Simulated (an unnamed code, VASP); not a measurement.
# SnSe: VASP beside the unnamed code

Aim: how closely do two programs agree when they are given the same cell, functional and k mesh?

Main program and level: unnamed code; plane waves, with VASP 6.6.1 beside it; band structure at HSEsol.

The database entry behind the starting cell differs from later determinations by our own check (a about 1 % short), so it need not match the best structure at ambient conditions.

### Step 1. The structure

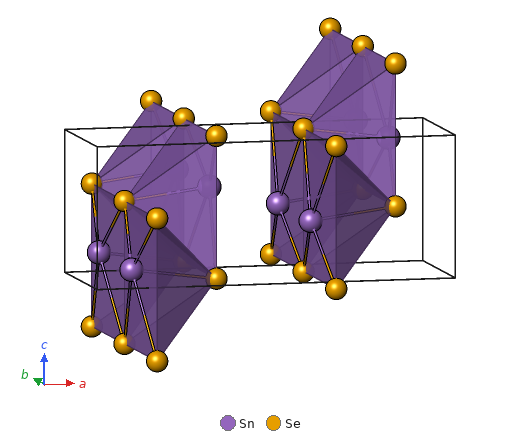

Start, viewed slightly off an axis; tin purple, selenium orange. 1×2×1 cells are drawn. Some periodic images of atoms are drawn too.

Coordinates:

```
Sn Se
1.0
    11.37000    0.00000    0.00000
     0.00000    4.18600    0.00000
     0.00000    0.00000    4.43900
Sn Se
4 4
Cartesian
  1.3496 1.0465 0.4386
  4.3354 3.1395 2.6581
  7.0346 1.0465 1.7809
  10.0204 3.1395 4.0004
  9.7270 1.0465 2.1431
  7.3280 3.1395 4.3626
  4.0420 1.0465 0.0764
  1.6430 3.1395 2.2959
```

### Step 2. VASP: band structure, HSEsol

Levels along a path test the potential and the projectors away from the mesh points.

Lines of VASP's logs that name or quote its potential files are left out.

The input, INCAR:

```
SYSTEM = SnSe
PREC = Accurate
ENCUT = 400
EDIFF = 1E-06
NELM = 100
ISMEAR = 0
SIGMA = 0.02
LREAL = .FALSE.
ALGO = Normal
LHFCALC = .TRUE.
AEXX = 0.25
GGA = PS
HFSCREEN = 0.2
LASPH = .TRUE.
NBANDS = 49
PRECFOCK = Fast
LORBIT = 11
LWAVE = .FALSE.
LCHARG = .FALSE.
KPAR = 2
```

The input, POSCAR:

```
SnSe
1.0
   11.3700000000      0.0000000000      0.0000000000
    0.0000000000      4.1860000000      0.0000000000
    0.0000000000      0.0000000000      4.4390000000
Sn Se
4 4
Direct
    0.1187000000      0.2500000000      0.0988000000
    0.3813000000      0.7500000000      0.5988000000
    0.6187000000      0.2500000000      0.4012000000
    0.8813000000      0.7500000000      0.9012000000
    0.8555000000      0.2500000000      0.4828000000
    0.6445000000      0.7500000000      0.9828000000
    0.3555000000      0.2500000000      0.0172000000
    0.1445000000      0.7500000000      0.5172000000
```

The input, KPOINTS:

```
Automatic mesh
0
Gamma
2 4 3
0 0 0
```

The input, KPOINTS_OPT:

```
Line mode
6
Line-mode
Reciprocal
  0.00000000   0.00000000   0.00000000 GAMMA
  0.00000000   0.50000000   0.00000000 X

  0.00000000   0.50000000   0.00000000 X
  0.00000000   0.50000000   0.50000000 S

  0.00000000   0.50000000   0.50000000 S
  0.00000000   0.00000000   0.50000000 Y

  0.00000000   0.00000000   0.50000000 Y
  0.00000000   0.00000000   0.00000000 GAMMA

  0.00000000   0.00000000   0.00000000 GAMMA
  0.50000000   0.00000000   0.00000000 Z

  0.50000000   0.00000000   0.00000000 Z
  0.50000000   0.50000000   0.00000000 U

  0.50000000   0.50000000   0.00000000 U
  0.50000000   0.50000000   0.50000000 R

  0.50000000   0.50000000   0.50000000 R
  0.50000000   0.00000000   0.50000000 T

  0.50000000   0.00000000   0.50000000 T
  0.50000000   0.00000000   0.00000000 Z

  0.00000000   0.00000000   0.50000000 Y
  0.50000000   0.00000000   0.50000000 T

  0.50000000   0.50000000   0.00000000 U
  0.00000000   0.50000000   0.00000000 X

  0.00000000   0.50000000   0.50000000 S
  0.50000000   0.50000000   0.50000000 R
```

Potentials, in the order of the species: Sn_d and Se (PBE family, release 64).

On the command line:

```bash
> mpirun -np 8 vasp_std
```

Numbers of over 12 decimals in the logs are rounded to 6 here.

What it wrote:

```text
[banner, memory and clock lines left out]
running    8 mpi-ranks, on    1 nodes
 distrk:  each k-point on    4 cores,    2 groups
 distr:  one band on    1 cores,    4 groups

 POSCAR found type information on POSCAR SnSe
 POSCAR found :  2 types and       8 ions
|                                                                             |
|           W    W    AA    RRRRR   N    N  II  N    N   GGGG   !!!           |
|           W    W   A  A   R    R  NN   N  II  NN   N  G    G  !!!           |
|           W    W  A    A  R    R  N N  N  II  N N  N  G       !!!           |
|           W WW W  AAAAAA  RRRRR   N  N N  II  N  N N  G  GGG   !            |
|           WW  WW  A    A  R   R   N   NN  II  N   NN  G    G                |
|           W    W  A    A  R    R  N    N  II  N    N   GGGG   !!!           |
|                                                                             |
|     For optimal performance we recommend to set                             |
|       NCORE = 2 up to number-of-cores-per-socket                            |
|     NCORE specifies how many cores store one orbital (NPAR=cpu/NCORE).      |
|     This setting can greatly improve the performance of VASP for DFT.       |
|     The default, NCORE=1 might be grossly inefficient on modern             |
|     multi-core architectures or massively parallel machines. Do your        |
|     Unfortunately you need to use the default for GW and RPA                |
|     calculations (for HF NCORE is supported but not extensively tested      |
|     yet).                                                                   |
|                                                                             |

|                                                                             |
|               ----> ADVICE to this user running VASP <----                  |
|                                                                             |
|     You enforced a specific xc type in the INCAR file but a different       |
|     [... a line on the potential file left out ...]
|     I HOPE YOU KNOW WHAT YOU ARE DOING!                                     |
|                                                                             |

 LDA part: xc-table for (Slater+PW92), standard interpolation
|                                                                             |
|           W    W    AA    RRRRR   N    N  II  N    N   GGGG   !!!           |
|           W    W   A  A   R    R  NN   N  II  NN   N  G    G  !!!           |
|           W    W  A    A  R    R  N N  N  II  N N  N  G       !!!           |
|           W WW W  AAAAAA  RRRRR   N  N N  II  N  N N  G  GGG   !            |
|           WW  WW  A    A  R   R   N   NN  II  N   NN  G    G                |
|           W    W  A    A  R    R  N    N  II  N    N   GGGG   !!!           |
|                                                                             |
|     The number of bands has been changed from the values supplied in        |
|     The orbitals not found in the WAVECAR file will be initialized with     |
|     random numbers, which is usually adequate. For correlated               |
|     calculations, however, you should redo the groundstate calculation.     |
|     I found NBANDS = 49. Now, NBANDS = 52.                                  |
|                                                                             |

 found WAVECAR, reading the header
  number of bands has changed, file:    49 present:    52
  trying to continue reading WAVECAR, but it might fail
 POSCAR, INCAR and KPOINTS ok, starting setup
 FFT: planning ... GRIDC
 FFT: planning ... GRID_SOFT
 FFT: planning ... GRID
 reading WAVECAR
 random initialization beyond band           49
 the WAVECAR file was read successfully
 initial charge from wavefunction
 entering main loop
       N       E                     dE             d eps       ncg     rms          rms(c)
DAV:   1    -0.414828136404E+02   -0.41483E+02   -0.12325E+00  1264   0.574E+00    0.233E+00
DAV:   2    -0.415084612343E+02   -0.25648E-01   -0.16253E-01  1372   0.194E+00    0.168E+00
DAV:   3    -0.415060217744E+02    0.24395E-02   -0.10564E-02  1756   0.481E-01    0.101E+00
DAV:   4    -0.415049050156E+02    0.11168E-02   -0.11922E-03  1680   0.150E-01    0.577E-01
DAV:   5    -0.415046202852E+02    0.28473E-03   -0.31125E-04  1560   0.767E-02    0.325E-01
DAV:   6    -0.415045182016E+02    0.10208E-03   -0.56528E-05  1576   0.374E-02    0.179E-01
DAV:   7    -0.415044834782E+02    0.34723E-04   -0.23803E-05  1224   0.201E-02    0.976E-02
DAV:   8    -0.415044735604E+02    0.99177E-05   -0.80800E-06  1208   0.118E-02    0.535E-02
DAV:   9    -0.415044711123E+02    0.24481E-05   -0.23333E-06   996   0.782E-03    0.299E-02
DAV:  10    -0.415044707757E+02    0.33657E-06   -0.93257E-07   788   0.496E-03
   1 F= -.41504471E+02 E0= -.41504471E+02  d E =-.178808E-13
 Start KPOINTS_OPT (optional k-point list driver)
k-point batch [1-12\72]
       N       E                     dE             ncg
DAV:   1     0.209123794335E+04   -0.15019E+05     1348
DAV:   2    -0.730634608426E+04   -0.93976E+04     1264
DAV:   3    -0.900689447478E+04   -0.17005E+04     1416
DAV:   4    -0.915994791943E+04   -0.15305E+03     1392
DAV:   5    -0.916615891879E+04   -0.62110E+01     1524
DAV:   6    -0.916636667754E+04   -0.20776E+00     1568
DAV:   7    -0.916637517420E+04   -0.84967E-02     1752
DAV:   8    -0.916637539221E+04   -0.21801E-03     1636
DAV:   9    -0.916637539854E+04   -0.63296E-05     1064
DAV:  10    -0.916637539890E+04   -0.36362E-06      884
[...]
k-point batch [61-72\72]
       N       E                     dE             ncg
DAV:   1     0.201259870112E+04   -0.21923E+05     1324
DAV:   2    -0.739148154195E+04   -0.94041E+04     1256
DAV:   3    -0.909102895479E+04   -0.16995E+04     1436
DAV:   4    -0.923825463881E+04   -0.14723E+03     1400
DAV:   5    -0.924377467269E+04   -0.55200E+01     1460
DAV:   6    -0.924395953342E+04   -0.18486E+00     1596
DAV:   7    -0.924396732801E+04   -0.77946E-02     1752
DAV:   8    -0.924396756662E+04   -0.23861E-03     1632
DAV:   9    -0.924396757530E+04   -0.86771E-05     1064
DAV:  10    -0.924396757559E+04   -0.29392E-06      848
```

From OUTCAR (step 2):

```text
ion  position               nearest neighbor table
   1  0.119  0.250  0.099-   7 2.72   8 2.81   8 2.81   4 3.53   4 3.53
   2  0.381  0.750  0.599-   8 2.72   7 2.81   7 2.81   3 3.53   3 3.53
   3  0.619  0.250  0.401-   5 2.72   6 2.81   6 2.81   2 3.53   2 3.53
   4  0.881  0.750  0.901-   6 2.72   5 2.81   5 2.81   1 3.53   1 3.53
   5  0.855  0.250  0.483-   3 2.72   4 2.81   4 2.81
   6  0.645  0.750  0.983-   4 2.72   3 2.81   3 2.81
   7  0.355  0.250  0.017-   1 2.72   2 2.81   2 2.81
   8  0.145  0.750  0.517-   2 2.72   1 2.81   1 2.81

  LATTYP: Found a simple orthorhombic cell.
 ALAT       =     4.1860000000
 B/A-ratio  =     1.0604395604
 C/A-ratio  =     2.7161968466

 Subroutine GETGRP returns: Found  8 space group operations
 (whereof  2 operations were pure point group operations)

The static configuration has the point symmetry S_2 .
 The point group associated with its full space group is D_2h.

 Found     12 irreducible k-points:

   k-points           NKPTS =     12   k-points in BZ     NKDIM =     24   number of bands    NBANDS=     52

   dimension x,y,z NGX =    80 NGY =   28 NGZ =   30
   dimension x,y,z NGXF=   160 NGYF=   56 NGZF=   60

   ENCUT  =  400.0 eV  29.40 Ry    5.42 a.u.  18.54  6.83  7.24*2*pi/ulx,y,z

   NELECT =      80.0000    total number of electrons

 k-points in reciprocal lattice and weights: Automatic mesh
   0.00000000  0.00000000  0.00000000       0.042
   0.50000000  0.00000000  0.00000000       0.042
   0.00000000  0.25000000  0.00000000       0.083
   0.50000000  0.25000000  0.00000000       0.083
   0.00000000  0.50000000  0.00000000       0.042
   0.50000000  0.50000000  0.00000000       0.042
   0.00000000  0.00000000  0.33333333       0.083
   0.50000000  0.00000000  0.33333333       0.083
   0.00000000  0.25000000  0.33333333       0.167
   0.50000000  0.25000000  0.33333333       0.167
   0.00000000  0.50000000  0.33333333       0.083
   0.50000000  0.50000000  0.33333333       0.083

  exchange ACFDT corr.  =         0.00000000  see jH, gK, PRB 81, 115126

 average (electrostatic) potential at core
       1 -95.2714       2 -95.2714       3 -95.2714       4 -95.2713       5 -48.8158
       6 -48.8158       7 -48.8158       8 -48.8158

 E-fermi :   5.2494

 k-point     1 :       0.0000    0.0000    0.0000
  band No.  band energies     occupation
    ...
     36       3.0778      2.00000
     37       3.3289      2.00000
     38       3.9034      2.00000
     39       4.3096      2.00000
     40       4.5226      2.00000
     41       6.3079      0.00000
     42       8.5951      0.00000
     43       8.6683      0.00000
     44       8.6773      0.00000
     45       9.0152      0.00000
    ...

 k-point     2 :       0.5000    0.0000    0.0000
  band No.  band energies     occupation
    ...
     36       2.7628      2.00000
     37       3.0066      2.00000
     38       3.0066      2.00000
     39       4.4655      2.00000
     40       4.4655      2.00000
     41       8.2280      0.00000
     42       8.2280      0.00000
     43       8.4855      0.00000
     44       8.4855      0.00000
     45       9.5090      0.00000
    ...

 k-point     3 :       0.0000    0.2500    0.0000
  band No.  band energies     occupation
    ...
     36       3.1997      2.00000
     37       3.4745      2.00000
     38       4.2390      2.00000
     39       4.2981      2.00000
     40       4.9321      2.00000
     41       6.5101      0.00000
     42       6.8046      0.00000
     43       8.0046      0.00000
     44       8.1315      0.00000
     45       8.1989      0.00000
    ...

  energy-cutoff  :      400.00
  volume of cell :      211.27
      direct lattice vectors                 reciprocal lattice vectors
    11.370000000  0.000000000  0.000000000     0.087950748  0.000000000  0.000000000
     0.000000000  4.186000000  0.000000000     0.000000000  0.238891543  0.000000000
     0.000000000  0.000000000  4.439000000     0.000000000  0.000000000  0.225275963

 POSITION                                       TOTAL-FORCE (eV/Angst)
 -----------------------------------------------------------------------------------
      1.34962      1.04650      0.43857         0.034876      0.000000      0.168870
      4.33538      3.13950      2.65807        -0.034876      0.000000      0.168870
      7.03462      1.04650      1.78093         0.034876      0.000000     -0.168870
     10.02038      3.13950      4.00043        -0.034876      0.000000     -0.168870
      9.72703      1.04650      2.14315         0.114232      0.000000      0.182293
      7.32797      3.13950      4.36265        -0.114232      0.000000      0.182293
      4.04203      1.04650      0.07635         0.114232      0.000000     -0.182293
      1.64297      3.13950      2.29585        -0.114232      0.000000     -0.182293
 -----------------------------------------------------------------------------------
    total drift:                                0.000176      0.000017     -0.000037

  FREE ENERGIE OF THE ION-ELECTRON SYSTEM (eV)
  ---------------------------------------------------
  free  energy   TOTEN  =       -41.5044707757 eV

  energy  without entropy=      -41.5044707757  energy(sigma->0) =      -41.50447078

 total charge
# of ion       s       p       d       tot
------------------------------------------
    1        1.375   0.744  10.003  12.122
    2        1.375   0.744  10.003  12.122
    3        1.375   0.744  10.003  12.122
    4        1.375   0.744  10.003  12.122
    5        1.483   2.368   0.025   3.876
    6        1.483   2.368   0.025   3.876
    7        1.483   2.368   0.025   3.876
    8        1.483   2.368   0.025   3.876
--------------------------------------------------
tot         11.434  12.446  40.113  63.994

[... 3 further parts left out ...]
```

(Part 1 of 2 ends here.)

[Lines on the potential files, build, host, timing and source positions are cut from VASP's logs without a mark.]

[Logs are printed without paths, hosts, clocks, repeated set-up lines and the standing remarks that a program may print on its own settings, such as how far it seeks lower states.]

[Hosts, paths, dates, database ids (printed as entryN), source tags and the programs' standing remarks are cut or masked in the printed files.]
